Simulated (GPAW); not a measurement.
```
CELL_PARAMETERS angstrom
2.73410 0.00000 0.00000
-1.36705 2.36780 0.00000
0.00000 0.00000 4.31970
ATOMIC_POSITIONS crystal
Os 0.66667 0.33333 0.75000
Os 0.33333 0.66667 0.25000
```

Space group P6₃/mmc; computed pressure about 6 GPa in this cell.

All numbers below come from GPAW, GPAW Kohn-Sham DFT of a periodic cell, PBE, GPAW PAW data sets (gpaw-data 1.2.1).

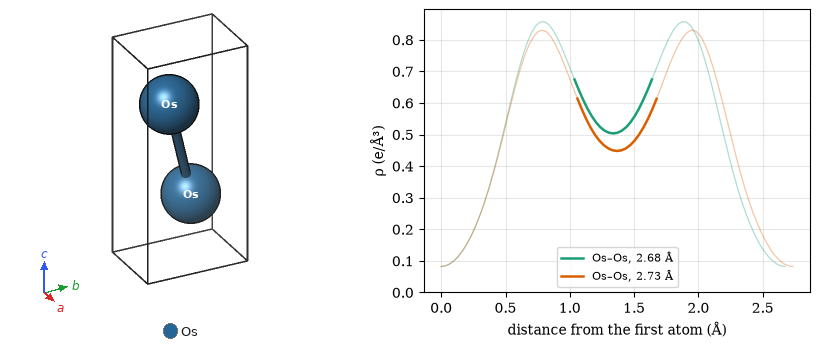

Os. Valence charge density (pseudo) along straight lines between neighbouring atoms. Thin, pale parts lie inside the atomic spheres. The structure is drawn too.

In a PAW calculation such maps are meaningful between the atoms, not at the nuclei.

> What can be read from the curves?

Os–Os (2.68 Å): ρ at the midpoint is about 0.5 e/Å³.
Os–Os (2.73 Å): ρ at the midpoint is about 0.45 e/Å³.

The GPAW run behind this (2 atoms in its input) took 30 s (wall time) on one thread of Arm Neoverse V2. The host was shared with other jobs, which can slow a run.
